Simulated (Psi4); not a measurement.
# C2H5N (SMILES C=NC), step by step

Wanted: a structure relaxation (B3LYP/6-31G*), then vibrational wavenumbers of C2H5N. 

The results are computed with Psi4 1.11.

**What was measured.**

From NIST CCCBDB, for the gas: dipole moment 1.53 D.

How close the calculation comes is told below.

## Step 1: Starting point

C2H5N has 8 atoms, charge 0, and is taken as a singlet. SMILES: `C=NC`. All atoms were displaced at random from a relaxed shape. The run starts from this shape.

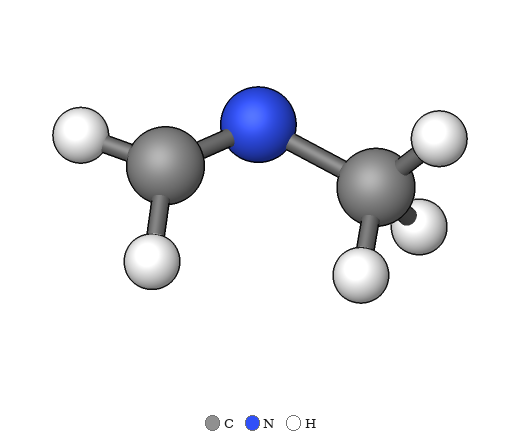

Viewed from a chosen angle; carbon grey, nitrogen blue, hydrogen white.

## Step 2: A geometry optimisation at B3LYP/6-31G(d) (density fitting, Cartesian functions) (run 1)

job.dat

```
memory 1600 MB

molecule molecule1 {
  0 1
  C     -0.670270     0.828963    -0.680281
  N      0.454161     0.341582    -0.589098
  C      0.653379    -0.512994     0.545946
  H     -1.653556     0.494684    -0.184529
  H     -0.916297     1.328972    -1.480343
  H     -0.289260    -0.769680     1.030243
  H      0.974137    -1.528352     0.217011
  H      1.237103    -0.171362     1.268397
  symmetry c1
}

set reference rks
set geom_maxiter 60

opt("b3lyp/6-31G*")
print_variables()
```

Launch:

```bash
psi4 job.dat job.out -n 1
```

job.out:

```text
[...]
  Running in c1 symmetry.
[...]
  Nuclear repulsion =   73.946973463615819
[...]
  Multiplicity = 1
[...]
  Nalpha       = 12
  Nbeta        = 12
[...]
    Number of basis functions: 55
[...]
   @DF-RKS iter   1:  -133.67549992131796   -1.69089e-01   1.20327e-02 DIIS/ADIIS
[...]
   @DF-RKS iter   7:  -133.94236110733891   -3.41061e-13   4.45719e-09 DIIS
[...]
    Orbital Energies [Eh]
    ---------------------
    Doubly Occupied:
       1A    -14.333611     2A    -10.223750     3A    -10.206749
       4A     -0.916154     5A     -0.708669     6A     -0.581153
       7A     -0.474903     8A     -0.456614     9A     -0.432243
      10A     -0.377169    11A     -0.302069    12A     -0.252001
[...]
  @DF-RKS Final Energy:  -133.94236110733891
   => Energetics <=
    Nuclear Repulsion Energy =             72.0205857895562360
    One-Electron Energy =                -322.0055254391576796
    Two-Electron Energy =                 131.8809558299051048
    DFT Exchange-Correlation Energy =     -15.8383772876425528
    Empirical Dispersion Energy =           0.0000000000000000
    VV10 Nonlocal Energy =                  0.0000000000000000
    Total Energy =                       -133.9423611073388827
[...]
 Multipole Moments:
 ------------------------------------------------------------------------------------
     Multipole            Electronic (a.u.)      Nuclear  (a.u.)        Total (a.u.)
 ------------------------------------------------------------------------------------
 L = 1.  Multiply by 2.5417464519 to convert [e a0] to [Debye]
 Dipole X            :          0.4306696           -0.8776840           -0.4470144
 Dipole Y            :          1.0534119           -1.2073296           -0.1539176
 Dipole Z            :         -1.4364551            1.7504836            0.3140284
 Magnitude           :                                                    0.5675618
[...]
  -Total Gradient:
     Atom            X                  Y                   Z
    ------   -----------------  -----------------  -----------------
       1       -0.000016046042     0.000062521300     0.000067102157
       2        0.000093517637    -0.000074216201    -0.000028069798
       3       -0.000069129333     0.000021701587    -0.000005751989
       4       -0.000008194938    -0.000031269462    -0.000022270794
       5       -0.000003753501    -0.000009728593    -0.000016159760
       6       -0.000003643003    -0.000014501732     0.000012693548
       7       -0.000003013369     0.000008076448    -0.000022444882
       8        0.000039327442     0.000019049919     0.000029851498
[...]
    Final optimized geometry and variables:
    Molecular point group: c1
    Full point group: C1
    Geometry (in Angstrom), charge = 0, multiplicity = 1:
    C           -0.831326710268     0.621365379941    -0.552875353339
    N            0.337867406766     0.188797349203    -0.328490377392
    C            0.515602998846    -0.733564970744     0.779462541748
    H           -1.716492714919     0.339395751140     0.040011685716
    H           -0.995208322671     1.315953486263    -1.379435498101
    H           -0.414159768015    -0.967043249448     1.325316733367
    H            0.947767288634    -1.666502959545     0.398604466020
    H            1.242913566656    -0.309078221625     1.481728141557
  Variable Map:
  ----------------------------------------------------------------------------
[...]
```

Standard output:

```text
Optimizer: Optimization complete!
```

It took 22 s on 1 thread of Intel Xeon 6975P-C (Granite Rapids), shared host; peak memory 0.52 GiB.

The path in brief:

| step | energy from the first frame kept (eV) | largest force (eV/Å) |
| --- | --- | --- |
| 0 | 0.0000 | 5.9113 |
| 1 | -0.9077 | 1.5145 |
| 2 | -0.9684 | 0.3652 |
| 3 | -0.9732 | 0.0987 |
| 4 | -0.9737 | 0.0279 |
| 5 | -0.9738 | 0.0172 |
| 6 | -0.9738 | 0.0063 |

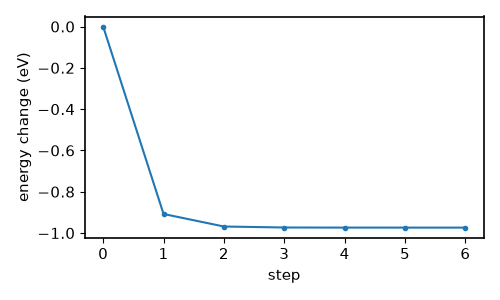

Energy along the run.

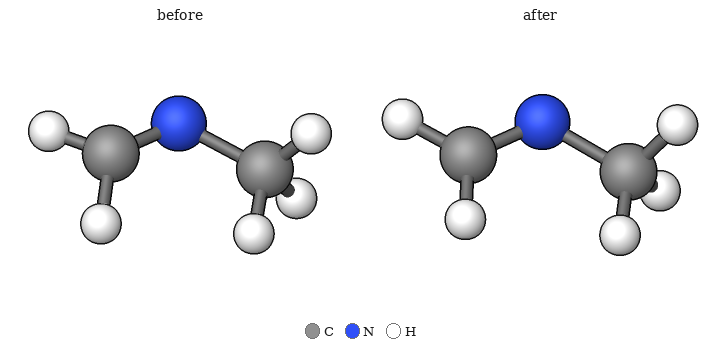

Before and after, at one scale.

After the run. Bond lengths: C1–N2 1.267 Å, N2–C3 1.453 Å, C1–H4 1.102 Å, C1–H5 1.092 Å, C3–H6 1.103 Å, C3–H7 1.096 Å, C3–H8 1.097 Å. Angles: C1–N2–C3 117.7°, N2–C1–H4 124.0°, N2–C1–H5 119.3°, N2–C3–H6 114.1°, N2–C3–H7 108.9°, N2–C3–H8 108.9°, H4–C1–H5 116.7°, H6–C3–H7 108.9°, H6–C3–H8 108.9°, H7–C3–H8 106.9°.

## Step 3: The harmonic vibrations at B3LYP/6-31G(d) (density fitting, Cartesian functions) (run 2)

c2h5n.in

```
memory 1600 MB

molecule {
  C     -0.703452     0.805465    -0.762060
  N      0.465742     0.372897    -0.537675
  C      0.643478    -0.549466     0.570278
  H     -1.588618     0.523495    -0.169173
  H     -0.867333     1.500053    -1.588620
  H     -0.286285    -0.782944     1.116132
  H      1.075642    -1.482404     0.189420
  H      1.370788    -0.124979     1.272544
}

set {
  t 298.15
  rotational_symmetry_number 1
}

e, wfn = frequencies("b3lyp/6-31G*", return_wfn=True)
```

Launch:

```bash
psi4 -i c2h5n.in -o c2h5n.out -n 1
```

c2h5n.out, shortened:

```text
[...]
  Running in c1 symmetry.
[...]
  Nuclear repulsion =   72.020579335471908
[...]
  Multiplicity = 1
[...]
  Nalpha       = 12
  Nbeta        = 12
[...]
    Number of basis functions: 55
[...]
   @DF-RKS iter   1:  -133.72828237053471   -3.46419e-01   1.15706e-02 ADIIS/DIIS
[...]
   @DF-RKS iter  11:  -133.94235958601843   -1.70530e-12   4.13015e-09 DIIS
[...]
  @DF-RKS Final Energy:  -133.94235958601843
   => Energetics <=
    Nuclear Repulsion Energy =             72.0271131688070767
    One-Electron Energy =                -322.0179150119935798
    Two-Electron Energy =                 131.8873367252103037
    DFT Exchange-Correlation Energy =     -15.8388944680422323
    Empirical Dispersion Energy =           0.0000000000000000
    VV10 Nonlocal Energy =                  0.0000000000000000
    Total Energy =                       -133.9423595860184264
[...]
 Multipole Moments:
[...]
  -Total Gradient:
     Atom            X                  Y                   Z
    ------   -----------------  -----------------  -----------------
       1       -0.000023320705     0.000068112466     0.000067512318
       2        0.000117195680     0.000048779681     0.000076853570
       3        0.000454035762    -0.000046031055     0.000227620023
       4       -0.000007163524    -0.000027163679    -0.000018843236
       5       -0.000005868282    -0.000021015483    -0.000025167166
       6       -0.000026450093    -0.000079627932    -0.000046368352
       7       -0.000119849291     0.000325429910     0.000325769754
       8       -0.000359551982    -0.000286841001    -0.000592431922
[...]
  ==> Harmonic Vibrational Analysis <==
[...]
  Freq [cm^-1]                 226.5326            480.5062            700.9638
[...]
  IR activ [km/mol]             8.0876              5.9162              0.9610
[...]
  Freq [cm^-1]                 974.6989           1058.1013           1140.2809
[...]
  IR activ [km/mol]            13.5091             16.5207              0.5879
[...]
  Freq [cm^-1]                1156.3420           1254.8905           1463.8016
[...]
  IR activ [km/mol]             0.2253             14.5687              3.2973
[...]
  Freq [cm^-1]                1506.2281           1506.9233           1537.0209
[...]
  Freq [cm^-1]                1760.6553           2986.9834           3009.4548
[...]
  Freq [cm^-1]                3084.8797           3106.4433           3155.6639
[...]
```

Standard output:

```text
Warning: used thermodynamics relations inappropriate for low-frequency modes: ['226.5326' '480.5062']
```

It took 2.3 min on 1 thread of Intel Xeon 6975P-C (Granite Rapids), shared host; peak memory 0.5 GiB.

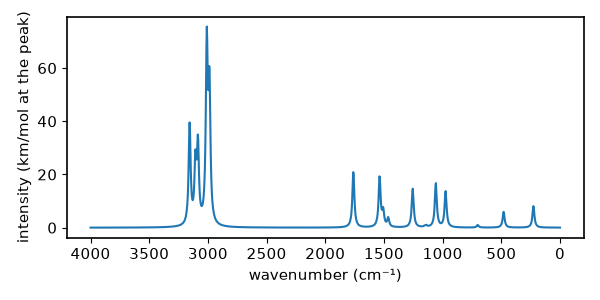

Harmonic infrared spectrum, unscaled, lines broadened by 10 cm⁻¹.

## Step 4: Results

```
                                                                      quantity             value
                                  run 1, B3LYP/6-31G*: total energy at the end     -133.94236 Eh
                                            run 1, B3LYP/6-31G*: dipole moment            1.44 D
                                              run 1, B3LYP/6-31G*: HOMO energy          -6.86 eV
                                              run 1, B3LYP/6-31G*: LUMO energy          -0.05 eV
                                            run 1, B3LYP/6-31G*: HOMO–LUMO gap           6.80 eV
                               run 2, B3LYP/6-31G*: lowest harmonic wavenumber          227 cm⁻¹
                              run 2, B3LYP/6-31G*: highest harmonic wavenumber         3156 cm⁻¹
                                        run 2, B3LYP/6-31G*: zero-point energy      180.1 kJ/mol
run 2, B3LYP/6-31G*: ideal-gas entropy at 298.15 K (symmetry number 1 as used)  62.1 cal/(mol K)
```

The optimisation (run 1, B3LYP/6-31G*) took 7 steps and changed the energy by -0.974 eV. All 18 modes (run 2, B3LYP/6-31G*) are real, so the shape is a minimum at this level. The measured dipole moment is 1.53 D (NIST CCCBDB); the computed value is 0.09 D (6 %) too low.
